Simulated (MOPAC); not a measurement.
# C6H12O (ethyl isopropyl ketone) at PM6

Aim: a structure relaxation of C6H12O (ethyl isopropyl ketone). 

The calculation is run with MOPAC 23.2.5.

8 further runs of the same task are left out: 8 set aside as unsound or not needed.

**What was measured.**

From CRC Handbook of Chemistry and Physics, for the gas at 298.15 K: heat of formation -68.4 kcal/mol.

The runs below are set against these values where they give the same quantity.

### Step 1. Starting point

C6H12O: 19 atoms, total charge 0, spin state singlet. SMILES: `CCC(=O)C(C)C`. All atoms were displaced at random from a relaxed shape. The run starts from this shape.

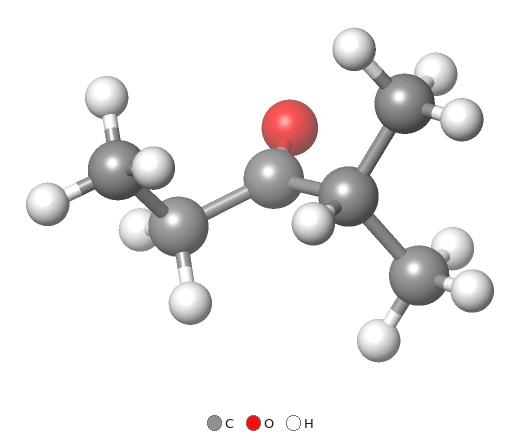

Viewed from a chosen angle; carbon grey, oxygen red, hydrogen white.

### Step 2. A geometry optimisation at PM6

Contents of run.mop:

```
CYCLES=300 MULLIK EF GNORM=0.05 DISP BONDS PM6 THREADS=1 AUX(PRECISION=6)
C6H12O charge 0
CCC(=O)C(C)C
C      2.014951 1    -0.935896 1     1.062345 1
C      1.307791 1    -1.133380 1    -0.307854 1
C     -0.149974 1    -0.842073 1    -0.176408 1
O     -0.968307 1    -1.716040 1    -0.086429 1
C     -0.526337 1     0.642954 1    -0.129456 1
C     -1.040482 1     1.018741 1    -1.561273 1
C     -1.631975 1     0.892020 1     0.905012 1
H      1.577252 1    -1.613703 1     1.779922 1
H      3.068434 1    -1.187131 1     0.960582 1
H      1.916817 1     0.069454 1     1.407492 1
H      1.437291 1    -2.162681 1    -0.663733 1
H      1.761496 1    -0.434722 1    -1.073753 1
H      0.346931 1     1.235445 1     0.093955 1
H     -0.250591 1     0.841488 1    -2.279225 1
H     -1.891589 1     0.410819 1    -1.783361 1
H     -1.298483 1     2.067970 1    -1.569895 1
H     -1.235339 1     0.667984 1     1.924528 1
H     -2.481769 1     0.236480 1     0.707755 1
H     -1.959825 1     1.904835 1     0.837263 1
```

The run is started by

```sh
$ mopac run.mop
```

run.out:

```text
MOPAC v23.2.5
PM6 CALCULATION RESULTS

 *  PM6        - The PM6 Hamiltonian to be used
 *  EF         - USE EF ROUTINE FOR MINIMUM SEARCH
 *  THREADS=1  - MULTI-THREADING NOT USED
 *  CYCLES=    - DO A MAXIMUM OF 300 STEPS
 *  GNORM      - EXIT WHEN GRADIENT NORM DROPS BELOW 0.050
 *  AUX        - OUTPUT AUXILIARY INFORMATION
 *  DISP       - PRINT DISPERSION AND HYDROGEN BOND ENERGIES
 *  BONDS      - FINAL BOND-ORDER MATRIX TO BE PRINTED
 *  MULLIK     - THE MULLIKEN ANALYSIS TO BE PERFORMED
CYCLES=300 MULLIK EF GNORM=0.05 DISP BONDS PM6 THREADS=1 AUX(PRECISION=6)
 C6H12O charge 0
 CCC(=O)C(C)C
   ATOM   CHEMICAL          X               Y               Z
  NUMBER   SYMBOL      (ANGSTROMS)     (ANGSTROMS)     (ANGSTROMS)

     1       C          2.01495100  *  -0.93589600  *   1.06234500  *
     2       C          1.30779100  *  -1.13338000  *  -0.30785400  *
     3       C         -0.14997400  *  -0.84207300  *  -0.17640800  *
     4       O         -0.96830700  *  -1.71604000  *  -0.08642900  *
     5       C         -0.52633700  *   0.64295400  *  -0.12945600  *
     6       C         -1.04048200  *   1.01874100  *  -1.56127300  *
[... 11 lines of this table left out ...]
    18       H         -2.48176900  *   0.23648000  *   0.70775500  *
    19       H         -1.95982500  *   1.90483500  *   0.83726300  *

          CARTESIAN COORDINATES

    NO.       ATOM           X           Y           Z

     1         C          2.0150     -0.9359      1.0623
     2         C          1.3078     -1.1334     -0.3079
     3         C         -0.1500     -0.8421     -0.1764
     4         O         -0.9683     -1.7160     -0.0864
     5         C         -0.5263      0.6430     -0.1295
     6         C         -1.0405      1.0187     -1.5613
[... 11 lines of this table left out ...]
    18         H         -2.4818      0.2365      0.7078
    19         H         -1.9598      1.9048      0.8373

           Empirical Formula: C6 H12 O  =    19 atoms

      MOLECULAR POINT GROUP   :   C1

      RHF CALCULATION, NO. OF DOUBLY OCCUPIED LEVELS = 21

          Geometry optimization using EF

          DIAGONAL MATRIX USED AS START HESSIAN

 CYCLE:     1 TIME:   0.008 TIME LEFT:  2.00D  GRAD.:    90.090 HEAT: -61.93986
 CYCLE:     2 TIME:   0.000 TIME LEFT:  2.00D  GRAD.:    76.385 HEAT: -63.67606
 CYCLE:     3 TIME:   0.008 TIME LEFT:  2.00D  GRAD.:    53.327 HEAT: -64.69347
 CYCLE:     4 TIME:   0.008 TIME LEFT:  2.00D  GRAD.:    52.919 HEAT: -64.77338
 CYCLE:     5 TIME:   0.000 TIME LEFT:  2.00D  GRAD.:    17.055 HEAT: -65.33202
 CYCLE:     6 TIME:   0.008 TIME LEFT:  2.00D  GRAD.:     8.073 HEAT: -65.45153
 CYCLE:     7 TIME:   0.000 TIME LEFT:  2.00D  GRAD.:    10.070 HEAT: -65.50196
 CYCLE:     8 TIME:   0.008 TIME LEFT:  2.00D  GRAD.:    11.064 HEAT: -65.53074
 CYCLE:     9 TIME:   0.000 TIME LEFT:  2.00D  GRAD.:     8.963 HEAT: -65.54879
 CYCLE:    10 TIME:   0.008 TIME LEFT:  2.00D  GRAD.:     4.439 HEAT: -65.58030
 CYCLE:    11 TIME:   0.000 TIME LEFT:  2.00D  GRAD.:     3.350 HEAT: -65.58746
 CYCLE:    12 TIME:   0.008 TIME LEFT:  2.00D  GRAD.:     2.486 HEAT: -65.59671
 CYCLE:    13 TIME:   0.000 TIME LEFT:  2.00D  GRAD.:     2.317 HEAT: -65.60699
 CYCLE:    14 TIME:   0.000 TIME LEFT:  2.00D  GRAD.:     2.220 HEAT: -65.61253
 CYCLE:    15 TIME:   0.008 TIME LEFT:  2.00D  GRAD.:     1.725 HEAT: -65.61583
 CYCLE:    16 TIME:   0.000 TIME LEFT:  2.00D  GRAD.:     2.229 HEAT: -65.61830
 CYCLE:    17 TIME:   0.008 TIME LEFT:  2.00D  GRAD.:     1.680 HEAT: -65.62185
 CYCLE:    18 TIME:   0.000 TIME LEFT:  2.00D  GRAD.:     1.658 HEAT: -65.62445
 CYCLE:    19 TIME:   0.000 TIME LEFT:  2.00D  GRAD.:     1.488 HEAT: -65.62715
 CYCLE:    20 TIME:   0.008 TIME LEFT:  2.00D  GRAD.:     1.449 HEAT: -65.63047
 CYCLE:    21 TIME:   0.000 TIME LEFT:  2.00D  GRAD.:     1.326 HEAT: -65.63368
 CYCLE:    22 TIME:   0.008 TIME LEFT:  2.00D  GRAD.:     0.897 HEAT: -65.63519
 CYCLE:    23 TIME:   0.000 TIME LEFT:  2.00D  GRAD.:     0.714 HEAT: -65.63613
 CYCLE:    24 TIME:   0.000 TIME LEFT:  2.00D  GRAD.:     0.756 HEAT: -65.63715
 CYCLE:    25 TIME:   0.008 TIME LEFT:  2.00D  GRAD.:     0.825 HEAT: -65.63772
 CYCLE:    26 TIME:   0.000 TIME LEFT:  2.00D  GRAD.:     0.469 HEAT: -65.63827
 CYCLE:    27 TIME:   0.000 TIME LEFT:  2.00D  GRAD.:     0.484 HEAT: -65.63867
 CYCLE:    28 TIME:   0.008 TIME LEFT:  2.00D  GRAD.:     0.400 HEAT: -65.63885
 CYCLE:    29 TIME:   0.000 TIME LEFT:  2.00D  GRAD.:     0.261 HEAT: -65.63901
 CYCLE:    30 TIME:   0.000 TIME LEFT:  2.00D  GRAD.:     0.284 HEAT: -65.63917
 CYCLE:    31 TIME:   0.008 TIME LEFT:  2.00D  GRAD.:     0.286 HEAT: -65.63929
 CYCLE:    32 TIME:   0.000 TIME LEFT:  2.00D  GRAD.:     0.260 HEAT: -65.63945
 CYCLE:    33 TIME:   0.008 TIME LEFT:  2.00D  GRAD.:     0.311 HEAT: -65.63964
 CYCLE:    34 TIME:   0.000 TIME LEFT:  2.00D  GRAD.:     0.437 HEAT: -65.63992
 CYCLE:    35 TIME:   0.000 TIME LEFT:  2.00D  GRAD.:     0.571 HEAT: -65.64038
 CYCLE:    36 TIME:   0.008 TIME LEFT:  2.00D  GRAD.:     0.702 HEAT: -65.64120
 CYCLE:    37 TIME:   0.000 TIME LEFT:  2.00D  GRAD.:     0.584 HEAT: -65.64186
 CYCLE:    38 TIME:   0.008 TIME LEFT:  2.00D  GRAD.:     0.440 HEAT: -65.64282
 CYCLE:    39 TIME:   0.000 TIME LEFT:  2.00D  GRAD.:     0.388 HEAT: -65.64323
 CYCLE:    40 TIME:   0.000 TIME LEFT:  2.00D  GRAD.:     0.307 HEAT: -65.64356
 CYCLE:    41 TIME:   0.008 TIME LEFT:  2.00D  GRAD.:     0.286 HEAT: -65.64383
 CYCLE:    42 TIME:   0.000 TIME LEFT:  2.00D  GRAD.:     0.299 HEAT: -65.64406
 CYCLE:    43 TIME:   0.008 TIME LEFT:  2.00D  GRAD.:     0.292 HEAT: -65.64429
 CYCLE:    44 TIME:   0.000 TIME LEFT:  2.00D  GRAD.:     0.244 HEAT: -65.64448
 CYCLE:    45 TIME:   0.000 TIME LEFT:  2.00D  GRAD.:     0.191 HEAT: -65.64460
 CYCLE:    46 TIME:   0.008 TIME LEFT:  2.00D  GRAD.:     0.157 HEAT: -65.64468
 CYCLE:    47 TIME:   0.000 TIME LEFT:  2.00D  GRAD.:     0.126 HEAT: -65.64473
 CYCLE:    48 TIME:   0.008 TIME LEFT:  2.00D  GRAD.:     0.109 HEAT: -65.64476
 CYCLE:    49 TIME:   0.000 TIME LEFT:  2.00D  GRAD.:     0.123 HEAT: -65.64480
 CYCLE:    50 TIME:   0.000 TIME LEFT:  2.00D  GRAD.:     0.153 HEAT: -65.64484
 CYCLE:    51 TIME:   0.008 TIME LEFT:  2.00D  GRAD.:     0.199 HEAT: -65.64491
 CYCLE:    52 TIME:   0.000 TIME LEFT:  2.00D  GRAD.:     0.293 HEAT: -65.64503
 CYCLE:    53 TIME:   0.000 TIME LEFT:  2.00D  GRAD.:     0.324 HEAT: -65.64519
 CYCLE:    54 TIME:   0.008 TIME LEFT:  2.00D  GRAD.:     0.789 HEAT: -65.64599
 CYCLE:    55 TIME:   0.000 TIME LEFT:  2.00D  GRAD.:     0.599 HEAT: -65.64660
 CYCLE:    56 TIME:   0.008 TIME LEFT:  2.00D  GRAD.:     0.368 HEAT: -65.64694
 CYCLE:    57 TIME:   0.000 TIME LEFT:  2.00D  GRAD.:     0.203 HEAT: -65.64768
 CYCLE:    58 TIME:   0.008 TIME LEFT:  2.00D  GRAD.:     0.294 HEAT: -65.64786
 CYCLE:    59 TIME:   0.000 TIME LEFT:  2.00D  GRAD.:     0.126 HEAT: -65.64798
 CYCLE:    60 TIME:   0.000 TIME LEFT:  2.00D  GRAD.:     0.097 HEAT: -65.64800
 CYCLE:    61 TIME:   0.008 TIME LEFT:  2.00D  GRAD.:     0.106 HEAT: -65.64801
 CYCLE:    62 TIME:   0.000 TIME LEFT:  2.00D  GRAD.:     0.127 HEAT: -65.64794
 CYCLE:    63 TIME:   0.008 TIME LEFT:  2.00D  GRAD.:     0.076 HEAT: -65.64799
 CYCLE:    64 TIME:   0.000 TIME LEFT:  2.00D  GRAD.:     1.177 HEAT: -65.64492
 CYCLE:    65 TIME:   0.008 TIME LEFT:  2.00D  GRAD.:     0.061 HEAT: -65.64804
 CYCLE:    66 TIME:   0.000 TIME LEFT:  2.00D  GRAD.:     0.056 HEAT: -65.64804
 CYCLE:    67 TIME:   0.008 TIME LEFT:  2.00D  GRAD.:     0.092 HEAT: -65.64807
 CYCLE:    68 TIME:   0.000 TIME LEFT:  2.00D  GRAD.:     0.088 HEAT: -65.64807
 CYCLE:    69 TIME:   0.000 TIME LEFT:  2.00D  GRAD.:     0.059 HEAT: -65.64809
 CYCLE:    70 TIME:   0.008 TIME LEFT:  2.00D  GRAD.:     0.044 HEAT: -65.64810

     GRADIENT =  0.04430 IS LESS THAN CUTOFF =  0.05000

 -------------------------------------------------------------------------------
 CYCLES=300 MULLIK EF GNORM=0.05 DISP BONDS PM6 THREADS=1 AUX(PRECISION=6)
 C6H12O charge 0
 CCC(=O)C(C)C

     GEOMETRY OPTIMISED USING EIGENVECTOR FOLLOWING (EF).
     SCF FIELD WAS ACHIEVED

                              PM6 CALCULATION

          FINAL HEAT OF FORMATION =        -65.64810 KCAL/MOL =    -274.67164 KJ/MOL

          TOTAL ENERGY            =     -27449.08347 KCAL/MOL = ELECTRONIC ENERGY + CORE-CORE REPULSION
          ENERGY OF ATOMS         =      27383.43537 KCAL/MOL
                              SUM =        -65.64810 KCAL/MOL
          DISPERSION ENERGY       =          0.00000 KCAL/MOL
                              SUM =        -65.64810 KCAL/MOL = FINAL HEAT OF FORMATION

          TOTAL ENERGY            =      -1190.30492 EV
          ELECTRONIC ENERGY       =      -5497.92504 EV
          CORE-CORE REPULSION     =       4307.62013 EV
          COSMO AREA              =        153.68 SQUARE ANGSTROMS
          COSMO VOLUME            =        151.55 CUBIC ANGSTROMS

          GRADIENT NORM           =          0.04430          =       0.01016 PER ATOM
          IONIZATION POTENTIAL    =          9.764249 EV
          HOMO LUMO ENERGIES (EV) =         -9.764  0.742
          NO. OF FILLED LEVELS    =         21
          MOLECULAR WEIGHT        =        100.1602         POINT GROUP:  C1

          MOLECULAR DIMENSIONS (Angstroms)

            Atom       Atom       Distance
            H    16    H     9     6.04234
            H    17    H    14     4.19503
            O     4    H    10     3.35474

          SCF CALCULATIONS        =         78

          WALL-CLOCK TIME         =      0.242 SECONDS
          COMPUTATION TIME        =      0.240 SECONDS

   ATOM   CHEMICAL          X               Y               Z
  NUMBER   SYMBOL      (ANGSTROMS)     (ANGSTROMS)     (ANGSTROMS)

     1       C          2.02880930  *  -0.91649829  *   1.03478471  *
     2       C          1.31462315  *  -1.15818734  *  -0.28930542  *
     3       C         -0.16749876  *  -0.84490399  *  -0.16777647  *
     4       O         -0.99236143  *  -1.72787890  *  -0.11941305  *
     5       C         -0.54474251  *   0.64184286  *  -0.13874827  *
     6       C         -1.01369414  *   1.03592559  *  -1.54167679  *
[... 11 lines of this table left out ...]
    18       H         -2.49162440  *   0.21022008  *   0.74235598  *
    19       H         -1.99870519  *   1.90540775  *   0.88694792  *

                             CARTESIAN COORDINATES

   1    C        2.028809305    -0.916498286     1.034784710
   2    C        1.314623154    -1.158187336    -0.289305424
   3    C       -0.167498759    -0.844903992    -0.167776468
   4    O       -0.992361427    -1.727878898    -0.119413048
   5    C       -0.544742508     0.641842862    -0.138748266
   6    C       -1.013694140     1.035925585    -1.541676789
[... 11 lines of this table left out ...]
  18    H       -2.491624395     0.210220085     0.742355982
  19    H       -1.998705189     1.905407747     0.886947916

           Empirical Formula: C6 H12 O  =    19 atoms

      MOLECULAR POINT GROUP   :   C1

                  EIGENVALUES
 -31.63098 -28.68402 -27.52512 -24.46855 -23.36905 -21.33302 -18.61334 -16.78223
 -15.95401 -15.34217 -14.86701 -14.68461 -13.86392 -13.36275 -13.24382 -13.05827
 -12.89211 -12.32956 -12.13570 -11.88675  -9.76425   0.74163   2.99887   3.63326
   3.85075   4.03501   4.41266   4.81679   5.25455   5.46183   5.52774   5.61060
   5.70817   5.79926   5.82869   5.98971   6.11401   6.47473   6.59433   6.80768

              NET ATOMIC CHARGES AND DIPOLE CONTRIBUTIONS

  ATOM NO.   TYPE          CHARGE      No. of ELECS.   s-Pop       p-Pop
    1          C          -0.423638        4.4236     1.07710     3.34654
    2          C          -0.408339        4.4083     1.10401     3.30433
    3          C           0.530325        3.4697     1.13141     2.33827
    4          O          -0.484684        6.4847     1.85040     4.63429
    5          C          -0.149763        4.1498     1.09898     3.05079
    6          C          -0.469918        4.4699     1.08449     3.38543
[... 11 lines of this table left out ...]
   18          H           0.171137        0.8289     0.82886
   19          H           0.152157        0.8478     0.84784
 DIPOLE           X         Y         Z       TOTAL
 POINT-CHG.     2.095     2.505    -0.047     3.266
 HYBRID        -0.078    -0.104    -0.040     0.136
 SUM            2.016     2.401    -0.086     3.137

          ATOMIC ORBITAL ELECTRON POPULATIONS

     Atom    s        px        py        pz
    1  C   1.07710   1.13516   1.16599   1.04539
    2  C   1.10401   1.05683   1.18303   1.06446
    3  C   1.13141   0.85450   0.87459   0.60918
    4  O   1.85040   1.61723   1.57575   1.44130
    5  C   1.09898   1.05292   1.02444   0.97343
    6  C   1.08449   1.16744   1.17426   1.04372
    7  C   1.08419   1.11192   1.17582   1.09554
    8  H   0.84452
    9  H   0.84843
   10  H   0.85348
   11  H   0.82588
   12  H   0.83816
   13  H   0.85981
   14  H   0.85219
   15  H   0.83411
   16  H   0.84294
   17  H   0.85030
   18  H   0.82886
   19  H   0.84784

          BONDING CONTRIBUTION OF EACH M.O.

  1.4458  1.7863  1.9838  2.0176  1.7675  1.9297  1.5195  1.7892  1.8052  1.8466
  1.8854  1.6305  1.8831  1.9060  1.6228  1.8263  1.7929  1.9381  1.8710  1.9132
  1.0229 -1.7230 -2.1900 -1.9875 -1.9710 -1.9608 -1.9897 -1.9310 -1.9342 -1.9704
 -1.9607 -1.9692 -1.9753 -1.9696 -1.9623 -1.9770 -1.9389 -1.9281 -1.9249 -1.9199

            (VALENCIES)   BOND ORDERS

     1  C     (3.928)     2  C 0.996    10  H 0.972     8  H 0.970     9  H 0.969     4  O 0.011

     2  C     (3.940)     1  C 0.996    11  H 0.958    12  H 0.957     3  C 0.932     4  O 0.061     5  C 0.029

     3  C     (3.766)     4  O 1.861     2  C 0.932     5  C 0.926

[... 29 lines of this table left out ...]

    19  H     (0.977)     7  C 0.969

           MULLIKEN POPULATION ANALYSIS

        MULLIKEN POPULATIONS AND CHARGES

      NO.  ATOM   POPULATION      CHARGE
        1    C     4.549062     -0.549062
        2    C     4.511813     -0.511813
        3    C     3.441379      0.558621
        4    O     6.507726     -0.507726
        5    C     4.195977     -0.195977
        6    C     4.602355     -0.602355
[... 11 lines of this table left out ...]
       18    H     0.780929      0.219071
       19    H     0.804789      0.195211

          Chemical-Potential Equalization

          Energy                    =  -3.0772693725540003   kcal/mol
          Pot(1)                    =  -0.0278686241465245   eV
          Dipole correction(1)      =   0.0530199968652947   au

 *                    *
 * JOB ENDED NORMALLY *
 *                    *

 TOTAL JOB TIME:             0.25 SECONDS

 == MOPAC DONE ==
```

It took 0.26 s on 1 thread of Arm Neoverse V1, shared host.

Step by step:

```
step  energy from the first frame kept (eV)  largest force (eV/Å)
   0                                 0.0000                1.6170
   3                                -0.1229                1.3501
   6                                -0.1545                0.2103
   9                                -0.1579                0.0882
  12                                -0.1590                0.0425
  15                                -0.1595                0.0499
  18                                -0.1599                0.0257
  21                                -0.1602                0.0153
  24                                -0.1604                0.0168
  27                                -0.1604                0.0074
  30                                -0.1604                0.0052
  33                                -0.1604                0.0107
  36                                -0.1605                0.0097
  39                                -0.1606                0.0049
  42                                -0.1606                0.0051
  45                                -0.1607                0.0032
  48                                -0.1607                0.0027
  51                                -0.1607                0.0053
  54                                -0.1607                0.0126
  57                                -0.1608                0.0065
  60                                -0.1608                0.0018
  63                                -0.1607                0.0235
  66                                -0.1608                0.0018
  69                                -0.1608                0.0010
```

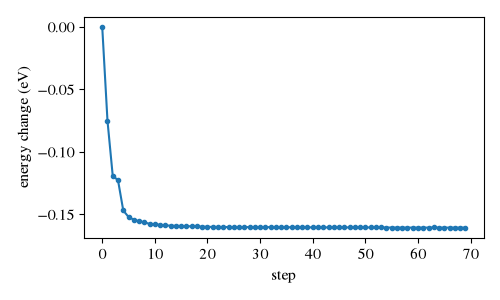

Energy along the run.

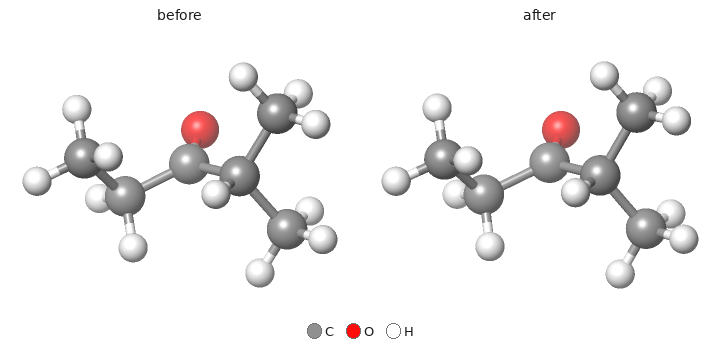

Before and after, at one scale.

After the run. Some bond lengths: C1–C2 1.524 Å, C2–C3 1.520 Å, C3–O4 1.209 Å, C3–C5 1.534 Å, C5–C6 1.531 Å, C5–C7 1.528 Å, C1–H8 1.098 Å, C1–H9 1.097 Å, C1–H10 1.096 Å, C2–H11 1.111 Å, C2–H12 1.107 Å, C5–H13 1.118 Å, C6–H14 1.095 Å, C6–H15 1.099 Å, C6–H16 1.096 Å, C7–H17 1.096 Å. Some angles: C1–C2–C3 110.8°, C2–C3–O4 121.2°, C2–C3–C5 116.2°, O4–C3–C5 122.6°, C3–C5–C6 107.9°, C3–C5–C7 109.6°, C6–C5–C7 111.9°, C1–C2–H11 109.9°, C1–C2–H12 110.8°, C3–C2–H11 109.0°.

### Step 3. What came out

Level: PM6.

| quantity | value |
| --- | --- |
| total energy at the end | -43.74290 Eh |
| dipole moment | 3.14 D |
| HOMO energy | -9.76 eV |
| LUMO energy | 0.74 eV |
| HOMO–LUMO gap | 10.51 eV |
| heat of formation | -65.6 kcal/mol |

What this shows: At the final geometry: Some bond lengths: C1–C2 1.524 Å, C2–C3 1.520 Å, C3–O4 1.209 Å, C3–C5 1.534 Å, C5–C6 1.531 Å, C5–C7 1.528 Å, C1–H8 1.098 Å, C1–H9 1.097 Å, C1–H10 1.096 Å, C2–H11 1.111 Å, C2–H12 1.107 Å, C5–H13 1.118 Å, C6–H14 1.095 Å, C6–H15 1.099 Å, C6–H16 1.096 Å, C7–H17 1.096 Å. Some angles: C1–C2–C3 110.8°, C2–C3–O4 121.2°, C2–C3–C5 116.2°, O4–C3–C5 122.6°, C3–C5–C6 107.9°, C3–C5–C7 109.6°, C6–C5–C7 111.9°, C1–C2–H11 109.9°, C1–C2–H12 110.8°, C3–C2–H11 109.0°. The optimisation took 69 steps and changed the energy by -0.161 eV. The measured heat of formation at 298 K is -68.4 kcal/mol (CRC Handbook of Chemistry and Physics); the method is off by +2.7 kcal/mol.
